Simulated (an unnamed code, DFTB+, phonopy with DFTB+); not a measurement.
# YTe (Fm-3m): a ladder of cost for phonons

Aim: how near do cheap force models come to DFT for the phonons of YTe (Fm-3m)?

Main program and level: unnamed code; DFT LDA, scalar-relativistic, plane waves, PAW (first level).

The database entry behind the starting cell differs from later determinations by our own check (0.1 to 0.3 % short, probably kX units), so it need not match the best structure at ambient conditions.

### 1. The starting structure

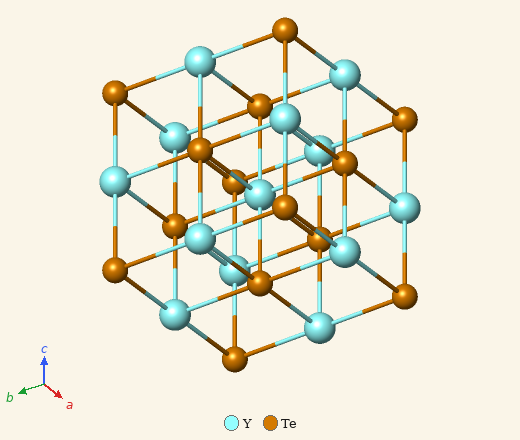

The starting structure, seen from a free direction (yttrium teal, tellurium orange). This picture shows the conventional cell, with its axes. Some periodic images of atoms are drawn too.

As a file:

```cif
data_structure
_symmetry_space_group_name_H-M 'Fm-3m'
_symmetry_Int_Tables_number 225
_cell_length_a 6.0800
_cell_length_b 6.0800
_cell_length_c 6.0800
_cell_angle_alpha 90.000
_cell_angle_beta 90.000
_cell_angle_gamma 90.000
_cell_volume 224.76
loop_
_atom_site_label
_atom_site_type_symbol
_atom_site_symmetry_multiplicity
_atom_site_Wyckoff_symbol
_atom_site_fract_x
_atom_site_fract_y
_atom_site_fract_z
_atom_site_occupancy
Y1 Y 4 b 0.00000 0.50000 0.00000 1
Te1 Te 4 a 0.00000 0.00000 0.00000 1
```

### 2. A probe with smearing

A cheap run with smearing and empty bands tells whether the crystal has a gap, which sets the smearing width and the k meshes later on.

File input.yaml:

```yaml
crystal:
  lattice:
    - [-3.04, 0.0, 3.04]
    - [0.0, 3.04, 3.04]
    - [-3.04, 3.04, 0.0]
  atoms:
    - { symbol: "Y", position: [0.5, 0.5, 0.5] }
    - { symbol: Te, position: [0.0, 0.0, 0.0] }
kpoints:
  mp_grid: { grid: [6, 6, 6] }
hamiltonian:
  xc: lda
scf:
  occupations: { method: gaussian, width: 0.1 }
output:
  forces: true
  stress: true
  eigenvalues: true
```

Command:

```bash
dft run input.yaml --threads 2 --pin off --max-ram 5120MiB --backend cpu --events-out ev --progress --plain --runs-dir out
```

Numbers of over 12 decimals in the logs are rounded to 6 here.

What it wrote:

```text
Engine: dft, x86_64-unknown-linux-gnu
Pseudopotentials: kind: paw
Pseudopotential: Y, paw, valence charge 11, recommended cutoff 420 eV (normal), Y.paw
Pseudopotential: Te, paw, valence charge 16, recommended cutoff 420 eV (normal), Te.paw
Functional definition: SPW92
  exchange = slater_x
  correlation = pw_c
Crystal: 2 atoms, lattice volume = 56.189 Å³
Basis set: ecut = 420 eV, 1067 PW (Γ)
Bands: 18, of which v1, the nominal top of the filled ones, is band 14 counted from 1 (13 counted from 0)
Symmetry: 48 space group operations
Space group: Fm-3m (ITA 225), of the structure as read, at distance tolerance 3.8e-5 Å
k-points: 16 of 216
Non-local potential: Y, projectors of the file, l = 0: 3, l = 1: 2, l = 2: 2, l = 3: 1
Non-local potential: Te, projectors of the file, l = 0: 2, l = 1: 2, l = 2: 2, l = 3: 2
PAW form: soft (Blöchl's): semilocal exchange-correlation on the pseudo side does not see the compensation charge
[...]
E_ewald      = -2501.084580
  E_core_change = 1.008247  (= ΣΔE_core)
  E_smearing   = -0.004630  (= −TS)
  E_closure    = 0.000000  (closes the sum)
  Σ components = -10575.595228   (vs F -10575.595228, Δ=0.00e0)
--- Forces (eV/Å), atoms counted from 1 ---
  atom   1  Y     -0.00000000    -0.00000000     0.00000000
  atom   2  Te    -0.00000000     0.00000000     0.00000000
  max |Σ_I F_I| component: 4.02e-29 eV/Å
--- Stress (GPa, compression-positive) ---
       -1.757175       0.000000      -0.000000
        0.000000      -1.757175      -0.000000
        0.000000       0.000000      -1.757175
  P = ⅓ Tr σ = -1.7572 GPa (-17.572 kbar)
--- Band table (eV; the first three rows and the last of 16) ---
  k-point 0: bands = [... 10 lower, 9.9646, 9.9646, 9.9646, 11.8592, 11.8592, 11.8592, 12.4813, 12.4813]
  k-point 1: bands = [... 10 lower, 8.4115, 9.1741, 9.1741, 12.1655, 12.2586, 12.2586, 13.6832, 13.6832]
  k-point 2: bands = [... 10 lower, 6.5613, 8.2944, 8.2944, 12.6835, 13.1664, 13.1664, 15.6701, 15.7861]
  k-point 15: bands = [... 10 lower, 7.2382, 7.8145, 7.9301, 11.7978, 13.5815, 13.9234, 14.6859, 14.7385]
[key lines of the parts left out:]
SCF converged after 7 iterations
Free energy (F): -10575.595228 eV
Fermi energy:    12.173607 eV
```

It took 0.49 s on 2 threads of Intel Xeon Platinum 8488C (Sapphire Rapids), shared host; peak memory 0.37 GiB.

Worked out from the results:

- pressure: -1.757 GPa
- volume per atom: 28.09 Å³
- gap on the k-mesh: 0 eV

No gap opens on this mesh, so smearing is kept; the start stands at -1.8 GPa.

### 3. Relaxation

Harmonic phonons need atoms free of forces, and the cell at zero pressure is wanted, so the reference level first brings cell and atoms to rest.

input.yaml, the sections that differ from step 2:

```yaml
kpoints:
  mp_grid: { grid: [10, 10, 10] }
relax:
  adjacent_minimum: "off"
  f_tol: 0.005
  max_steps: 80
  cell: { stress_tol: 0.05 }
# crystal, hamiltonian, scf, output: as in step 2
```

What it wrote:

```text
[...]
Crystal: 2 atoms, lattice volume = 56.189 Å³
Basis set: ecut = 420 eV, 1067 PW (Γ)
Bands: 18, of which v1, the nominal top of the filled ones, is band 14 counted from 1 (13 counted from 0)
Symmetry: 48 space group operations
[...]
k-points: 47 of 1000
[...]
SCF iter   1: F=—  HF=-10575.592133 eV  |F-HF|=—  |Δ(HF+E_count)|=         —  Δρ=5.00e-3  dr2=4.14e-3  ethr=1.77e-3  ⟨swp⟩=5.7  Hψ=4326  notcnv=0
[...]
SCF iter   7: F=-10575.589824 eV  HF=-10575.589824 eV  |F-HF|=4.83e-8  |Δ(HF+E_count)|=   3.44e-7  Δρ=9.36e-6  dr2=3.34e-8  ethr=3.70e-10  ⟨swp⟩=4.5  Hψ=3819  notcnv=0
SCF 1 converged in 7 iterations: F = -10575.589824 eV  dr2 = 3.34e-8
[...]
relax step   1: F+E_penalty+E_count = -10575.58982384 eV  Δ(F+E_penalty+E_count) = +0.000e0 eV  max|allowed force component| = 1.052e-28 eV/Å  Δτ_max = 0.0000 Å  P = -1.810 GPa  Ω = 56.189 Å³  (7 SCF iters, dr2 threshold 1.00e-7 eV, accepted)
[...]
relax step   2: F+E_penalty+E_count = -10575.59040758 eV  Δ(F+E_penalty+E_count) = -5.837e-4 eV  max|allowed force component| = 1.025e-29 eV/Å  Δτ_max = 0.0000 Å  P = +1.961 GPa  Ω = 53.376 Å³  energy of the carried Pulay correction = +3.859e-4 eV  (5 SCF iters, dr2 threshold 2.00e-7 eV, accepted)
[...]
relax step   4: F+E_penalty+E_count = -10575.59838671 eV  Δ(F+E_penalty+E_count) = -2.347e-5 eV  max|allowed force component| = 6.311e-30 eV/Å  Δτ_max = 0.0000 Å  P = -0.003 GPa  Ω = 54.744 Å³  energy of the carried Pulay correction = +1.941e-4 eV  (3 SCF iters, dr2 threshold 1.66e-8 eV, accepted)
[...]
relax step   5: F+E_penalty+E_count = -10575.59819952 eV  Δ(F+E_penalty+E_count) = +1.872e-4 eV  max|allowed force component| = 8.891e-30 eV/Å  Δτ_max = 0.0000 Å  P = -0.004 GPa  Ω = 54.744 Å³  stress off target by 3.61e-3 GPa  SCF on the basis re-selected at this cell (its energy is not comparable with the rows above)  (5 SCF iters)
basis re-selected at this cell: Δ(F+E_penalty+E_count) = +1.872e-4 eV, ΔP = -0.000 GPa vs the last step (what re-selecting the basis moved, of the pressure what is left beyond the Pulay correction that the steps carried, after the strain that the cell walked since its last selection, with what the two solves' SCF thresholds leave and, on support functions, any second-order correction that the steps lacked; it is no m [...]
SCF converged after 5 iterations
Free energy (F): -10575.598200 eV
[...]
Internal energy: -10575.594333 eV  (E = F + TS)
E sigma→0 (E₀):  -10575.596266 eV
Entropy (-TS):   -0.003867 eV (-1.933 meV/atom)
Fermi energy:    12.545331 eV
[...]
--- Stress (GPa, compression-positive) ---
       -0.003611       0.000000       0.000000
        0.000000      -0.003611      -0.000000
       -0.000000      -0.000000      -0.003611
  P = ⅓ Tr σ = -0.0036 GPa (-0.036 kbar)
--- Band table (eV; the first three rows and the last of 47) ---
  k-point 0: bands = [... 10 lower, 10.3542, 10.3542, 10.3542, 12.2106, 12.2106, 12.2106, 12.8672, 12.8672]
  k-point 1: bands = [... 10 lower, 9.6042, 9.9658, 9.9658, 12.3848, 12.3848, 12.4102, 13.3869, 13.3869]
  k-point 2: bands = [... 10 lower, 8.3351, 9.3069, 9.3069, 12.6109, 12.7761, 12.7761, 14.5410, 14.5410]
  k-point 46: bands = [... 10 lower, 7.6522, 7.9638, 8.0698, 12.6273, 13.9808, 14.0566, 15.1527, 15.2765]
--- Relaxed structure (4 steps of the walk, 4 accepted, 1 SCFs on fresh bases) ---
  F+E_penalty+E_count = -10575.59819952 eV   max|allowed force component| = 8.891e-30 eV/Å   (the final SCF, on the basis selected at the relaxed cell)
  cell:  # Å, volume = 54.7444 Å³
    - [-3.013723, 0, 3.013723]
    - [0, 3.013723, 3.013723]
    - [-3.013723, 3.013723, 0]
  atoms:
    - { symbol: Y, position: [0.5, 0.5, 0.5] }
    - { symbol: Te, position: [0, 0, 0] }
```

It took 4.4 s on 2 threads; peak memory 0.44 GiB; 8.3 s of CPU time.

Relaxation path:

```csv
step,energy less that of the first step (eV),largest force component (eV/Å),pressure (GPa),volume (Å³)
1,0.0000,0.0000,-1.81,56.19
2,-0.0006,0.0000,1.96,53.38
3,-0.0085,0.0000,-0.08,54.80
4,-0.0086,0.0000,0.00,54.74
5*,-0.0084,0.0000,0.00,54.74
```

Relaxation steps marked * repeat the geometry before them on a plane-wave basis chosen anew for their cell, so energy and pressure can jump there.

Forces are held to the 48 operations that the run works with; a distortion that breaks them can't arise in this run.

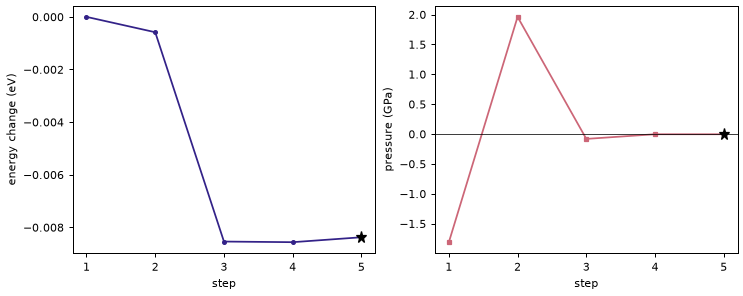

Energy and pressure along the relaxation. Stars mark steps on a basis chosen anew.

```csv
"conventional cell, symmetrised",before,after,change
a (Å),6.080,6.027,-0.9 %
b (Å),6.080,6.027,-0.9 %
c (Å),6.080,6.027,-0.9 %
volume (Å³/atom),28.09,27.37,-2.6 %
```

The relaxed structure:

```xyz
2
Lattice="-3.0137 0.0000 3.0137 0.0000 3.0137 3.0137 -3.0137 3.0137 0.0000" Properties=species:S:1:pos:R:3 pbc="T T T"
Y    -3.0137    3.0137    3.0137
Te    0.0000    0.0000    0.0000
```

Numbers from this step:

| Quantity | Value |
| --- | --- |
| pressure | -0.003611 GPa |
| volume per atom | 27.37 Å³ |

### 4. Tight relaxation

Linear response wants forces and stress near zero, so the relaxation is tightened. Mesh or smearing change with it, which can move the cell a little.

File input.yaml:

```yaml
crystal:
  lattice:
    - [-3.0137225512, 0.0, 3.0137225512]
    - [0.0, 3.0137225512, 3.0137225512]
    - [-3.0137225512, 3.0137225512, 0.0]
  atoms:
    - { symbol: "Y", position: [0.5, 0.5, 0.5] }
    - { symbol: Te, position: [0.0, 0.0, 0.0] }
kpoints:
  mp_grid: { grid: [12, 12, 12] }
hamiltonian:
  xc: lda
scf:
  occupations: { method: methfessel_paxton, width: 0.15 }
output:
  forces: true
  stress: true
  eigenvalues: true
relax:
  adjacent_minimum: "off"
  f_tol: 0.001
  max_steps: 60
  cell: { stress_tol: 0.01 }
```

What it wrote:

```text
[...]
Crystal: 2 atoms, lattice volume = 54.744 Å³
Basis set: ecut = 420 eV, 1067 PW (Γ)
Bands: 18, of which v1, the nominal top of the filled ones, is band 14 counted from 1 (13 counted from 0)
Symmetry: 48 space group operations
[...]
k-points: 72 of 1728
[...]
SCF iter   1: F=—  HF=-10575.601941 eV  |F-HF|=—  |Δ(HF+E_count)|=         —  Δρ=5.08e-3  dr2=4.09e-3  ethr=1.77e-3  ⟨swp⟩=6.0  Hψ=14809  notcnv=0
automatic band count: the SCF goes on with 22 bands, as 18 were too few: the levels above may hold too much charge
[...]
SCF iter   2: F=—  HF=-10575.599839 eV  |F-HF|=—  |Δ(HF+E_count)|=   2.10e-3  S|Δr|=    0.00e0  Δρ=2.41e-3  dr2=9.36e-4  ethr=1.51e-5  ⟨swp⟩=2.0  Hψ=2475  notcnv=0
[...]
SCF iter   7: F=-10575.599671 eV  HF=-10575.599671 eV  |F-HF|=4.09e-9  |Δ(HF+E_count)|=   4.79e-7  S|Δr|=    0.00e0  Δρ=2.94e-6  dr2=3.34e-9  ethr=3.70e-10  ⟨swp⟩=7.2  Hψ=7479  notcnv=0
SCF 1 converged in 7 iterations: F = -10575.599671 eV  dr2 = 3.34e-9
[...]
relax step   1: F+E_penalty+E_count = -10575.59967069 eV  Δ(F+E_penalty+E_count) = +0.000e0 eV  max|allowed force component| = 1.074e-28 eV/Å  Δτ_max = 0.0000 Å  P = -0.008 GPa  Ω = 54.744 Å³  (7 SCF iters, dr2 threshold 1.00e-7 eV, accepted)
Bands: 22, of which v1, the nominal top of the filled ones, is band 14 counted from 1 (13 counted from 0)
[...]
eigensolver tolerance schedule: the retry pair's looser diagonalisation over-reported the residual by 30534.79 of it (diagonalisation noise at an unbounded share of the residual, at the tolerance the schedule requests for it); recorded, not acted on — ethr = c·dr2/N_el stays at c = 1.0e-1
[...]
SCF 2 converged in 5 iterations: F = -10575.599671 eV  dr2 = 1.02e-13
relax step   2: F+E_penalty+E_count = -10575.59967070 eV  Δ(F+E_penalty+E_count) = -2.254e-9 eV  max|allowed force component| = 1.479e-29 eV/Å  Δτ_max = 0.0000 Å  P = -0.008 GPa  Ω = 54.744 Å³  stress off target by 8.05e-3 GPa  SCF on the basis re-selected at this cell (its energy is not comparable with the rows above)  (5 SCF iters)
basis re-selected at this cell: Δ(F+E_penalty+E_count) = -2.254e-9 eV, ΔP = -0.000 GPa vs the last step (what re-selecting the basis moved, of the pressure what is left beyond the Pulay correction that the steps carried, after the strain that the cell walked since its last selection, with what the two solves' SCF thresholds leave and, on support functions, any second-order correction that the steps lacked; it is no m [...]
SCF converged after 5 iterations
Stability not checked: this state was not tested for a lower state beside it, because cold or Methfessel-Paxton smearing, or corrected tetrahedra, fill the levels in a way that the test cannot read (fill_not_monotonic; see scf.lower_state_search)
Free energy (F): -10575.599671 eV
[...]
Internal energy: -10575.602387 eV  (E = F + TS)
E sigma→0 (E₀):  -10575.600350 eV
Entropy (-TS):   0.002716 eV (1.358 meV/atom)
Fermi energy:    12.526569 eV
[...]
--- Stress (GPa, compression-positive) ---
       -0.008048       0.000000       0.000000
        0.000000      -0.008048      -0.000000
       -0.000000      -0.000000      -0.008048
  P = ⅓ Tr σ = -0.0080 GPa (-0.080 kbar)
--- Band table (eV; the first three rows and the last of 72) ---
  k-point 0: bands = [... 10 lower, 10.3564, 10.3564, 10.3564, 12.2082, 12.2082, 12.2082, 12.8641, 12.8641, ... 4 higher]
  k-point 1: bands = [... 10 lower, 9.7991, 10.0694, 10.0694, 12.3359, 12.3359, 12.3691, 13.2361, 13.2361, ... 4 higher]
  k-point 2: bands = [... 10 lower, 8.7622, 9.5250, 9.5250, 12.5409, 12.6215, 12.6215, 14.1188, 14.1188, ... 4 higher]
  k-point 71: bands = [... 10 lower, 7.8355, 7.8355, 7.8614, 13.3283, 13.3283, 14.0672, 15.1484, 15.2828, ... 4 higher]
--- Relaxed structure (1 steps of the walk, 1 accepted, 1 SCFs on fresh bases) ---
[...]
cell:  # Å, volume = 54.7444 Å³
    - [-3.0137225512, 0.0, 3.0137225512]
    - [0.0, 3.0137225512, 3.0137225512]
    - [-3.0137225512, 3.0137225512, 0.0]
  atoms:
    - { symbol: Y, position: [0.500000, 0.500000, 0.500000] }
    - { symbol: Te, position: [0.0, 0.0, 0.0] }
```

Elapsed: 3.3 s, on 2 threads; peak memory 0.46 GiB; 6.4 s of CPU time.

Little changed from the start: no atom moved by 0.005 Å and no cell edge by 0.1 %.

Numbers from this step:

* pressure: -0.008048 GPa

The pressure is down to 0.008 GPa, small enough for phonons.

### 5. Reference phonons by linear response

Linear response needs no supercell and no finite shift, so it serves as the reference.

input.yaml, the sections that differ from step 4:

```yaml
output:
  eigenvalues: true
phonons:
  method: dfpt
  qmesh: [3, 3, 3]
  temperatures: { t_max: 1000, t_step: 50 }
  qpath:
    path:
      - [[0.0, 0.0, 0.0], [0.0, 0.5, 0.5], [0.0, 0.625, 0.375]]
      - [[-0.375, 0.375, 0.0], [0.0, 0.0, 0.0], [0.0, 0.5, 0.0], [-0.25, 0.5, 0.25], [0.0, 0.5, 0.5]]
    npoints: 12
# crystal, kpoints, hamiltonian, scf: as in step 4
# relax: removed
```

What it wrote:

```text
[...]
Crystal: 2 atoms, lattice volume = 54.744 Å³
Basis set: ecut = 420 eV, 1067 PW (Γ), exchange–correlation on 60×60×60 points (8 copies of the dense FFT grid, shifted against one another)
Bands: 18, of which v1, the nominal top of the filled ones, is band 14 counted from 1 (13 counted from 0)
Symmetry: 48 space group operations
k-points: 72 of 1728
[...]
SCF iter   1: F=—  HF=-10575.601942 eV  |F-HF|=—  |Δ(HF+E_count)|=         —  Δρ=5.08e-3  dr2=4.09e-3  ethr=1.77e-3  ⟨swp⟩=6.0  Hψ=14809  notcnv=0
[...]
SCF iter   9: F=-10575.599671 eV  HF=-10575.599671 eV  |F-HF|=1.82e-12  |Δ(HF+E_count)|=  5.28e-11  S|Δr|=    0.00e0  Δρ=1.10e-8  dr2=5.07e-14  ethr=1.00e-12  ⟨swp⟩=10.5  Hψ=8042  notcnv=0
SCF 1 converged in 9 iterations: F = -10575.599671 eV  dr2 = 5.07e-14
[...]
phonons: the bands overlap, so this run is a metal and interpolates without the dipole-dipole term. If the crystal is really an insulator or semiconductor, its LO-TO splitting is missing
NSCF: frozen V_eff on 72 k-points
[...]
DFPT response loops at q = (0, 0, 0) (fractional): preconditioner auto → Kerker (q_TF=auto, 2.425 Å⁻¹) (partly filled bands, converged f_vac=0.000); β = 1.00, the filter's whole step (`scf.mixing.beta` (0.50) is not read by the response loops under this deck's `scf.mixing.preconditioner`; to damp them name `kerker` or `kerker_dos`, under which they read `scf.mixing.beta`, and type it under 1.00, their step now; both keys bind the ground state too); Broyden in place of MSR1
[...]
SCF converged after 9 iterations
[...]
Free energy (F): -10575.599671 eV
[...]
Internal energy: -10575.602387 eV  (E = F + TS)
E sigma→0 (E₀):  -10575.600350 eV
Entropy (-TS):   0.002716 eV (1.358 meV/atom)
Fermi energy:    12.526569 eV
[...]
--- Band table (eV; the first three rows and the last of 72) ---
  k-point 0: bands = [... 10 lower, 10.3564, 10.3564, 10.3564, 12.2082, 12.2082, 12.2082, 12.8641, 12.8641, ... 4 higher]
  k-point 1: bands = [... 10 lower, 9.7991, 10.0694, 10.0694, 12.3359, 12.3359, 12.3691, 13.2361, 13.2361, ... 4 higher]
  k-point 2: bands = [... 10 lower, 8.7622, 9.5250, 9.5250, 12.5409, 12.6215, 12.6215, 14.1188, 14.1188, ... 4 higher]
  k-point 71: bands = [... 10 lower, 7.8355, 7.8355, 7.8614, 13.3283, 13.3283, 14.0672, 15.1484, 15.2828, ... 4 higher]
--- Phonons (Γ-DFPT): 2 representative perturbations + reference (Σ response iterations 6) ---
  ASR residual: 3.741e-5 → 0.000e0 eV/Å²; symmetrization residual: 4.182e-5 eV/Å²
  ASR residual per site (eV/Å²): 3.55e-5 3.74e-5
  Γ frequencies (cm⁻¹): 0.00 0.00 0.00 183.44 183.44 183.44
--- Phonons (arbitrary-q DFPT): 4 irreducible q on the 3×3×3 mesh ---
  q = [0.0000, 0.0000, 0.0000] (star 1, of the zone-centre solve; hermiticity 1.29e-5, symmetrization 1.40e-12): -0.00 -0.00 0.00 183.44 183.44 183.44
  q = [0.0000, 0.0000, 0.3333] (star 8, 2 solved perturbations on 936 of 1728 k-point pairs; hermiticity 1.24e-5, symmetrization 3.70e-11): 89.69 89.69 97.75 156.20 157.55 157.55
  q = [0.0000, 0.3333, 0.3333] (star 6, 4 solved perturbations in 1608 linear systems a pass and spin channel, the states on 510 of 1728 k-point pairs; hermiticity 9.28e-6, symmetrization 2.31e-11): 36.20 36.20 73.74 155.93 182.43 182.43
[...]
sum rule: each row above includes the acoustic sum rule's correction from the zone centre's row sums; it moved no ω² by more than (0.33 cm⁻¹)²
  mesh force constants: q→R imaginary residual 2.01e-16; ASR residual 3.741e-5 → 0.000e0 eV/Å²; symmetrization residual 6.217e-15 eV/Å²
  interpolated dispersion: 74 rows × 6 modes
  density of states and harmonic sums: on the 18×18×18 q-mesh, interpolated from the force constants of a 3×3×3 supercell (no non-analytic term)
  largest difference from the sums on the solved wave vectors: F 2.24e-2 eV, S 2.79e-5 and C_V 5.50e-6 eV/K
  zero-point energy: 0.043198 eV/cell   skipped modes (ω ≤ 0): 16, of them read as no rigid motion or as one in doubt: 13 (4.681e-2 modes/cell left out, lowest -34.73 cm⁻¹)   left out of the sums: 7.89e-3 of the cell's modes: C_V's classical limit lies that fraction below 3 k_B per atom; for a crystal, a wire or a layer, F and S can be off by more, and a phonons.interpolated_qmesh denser along its periods is the remedy for the sampling
```

Wall time 3.5 min (2 threads); peak memory 2.4 GiB; 7 min of CPU time.

Worked out from the results:

| Property | Result |
| --- | --- |
| sum-rule residual before enforcement | 3.74e-5 eV/Å² |
| lowest frequency on the path | -34.73 cm⁻¹ |
| share of modes beyond 3i cm⁻¹ on the dense interpolated mesh | 0.0075 |
| highest optical zone-centre mode (no LO-TO term) | 183.4 cm⁻¹ |
| lowest optical zone-centre mode | 183.4 cm⁻¹ |
| lowest mode on the q mesh (acoustic ones at the zone centre apart) | 34.37 cm⁻¹ |

Frequencies (cm⁻¹) at each irreducible wavevector; negative means imaginary. Frequencies by wavevector:

```csv
q (fractions),star,mode 1,mode 2,mode 3,mode 4,mode 5,mode 6
0 0 0,1,0,0,0,183.4,183.4,183.4
0 0 0.3333,8,89.69,89.69,97.75,156.2,157.6,157.6
0 0.3333 0.3333,6,36.2,36.2,73.74,155.9,182.4,182.4
0 0.3333 -0.3333,12,34.37,76.21,87,154,157.3,179.1
```

No LO-TO term; unit eigenvectors of the mass-weighted matrix. Modes at Γ, with each element's share of the kinetic energy:

```csv
mode,frequency (cm⁻¹),symmetry,Y %,Te %
1,0.0,T1u,41,59
2,0.0,T1u,41,59
3,0.0,T1u,41,59
4,183.4,T1u,59,41
5,183.4,T1u,59,41
6,183.4,T1u,59,41
```

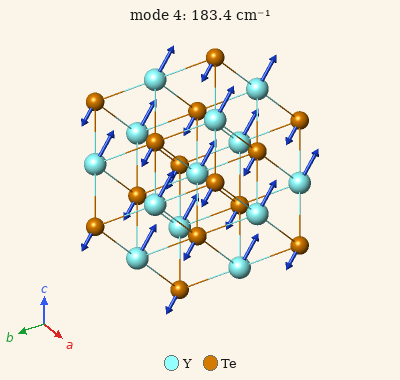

Displacement patterns of mode 4 at Γ; arrows are exaggerated. Some periodic images of atoms are drawn too.

The lowest mode on the 3×3×3 mesh, acoustic ones at Γ apart, lies at 34 cm⁻¹. Between the solved points the interpolation dips to 35i cm⁻¹, which a larger supercell would have to confirm.

(Continued in part 2 of 3.)

[Host names and launcher messages were left out of these logs when they were recorded.]

[Logs are printed without paths, hosts, clocks, repeated set-up lines and the standing remarks that a program may print on its own settings, such as how far it seeks lower states.]

[Hosts, paths, dates, database ids (printed as entryN), source tags and the programs' standing remarks are cut or masked in the printed files.]
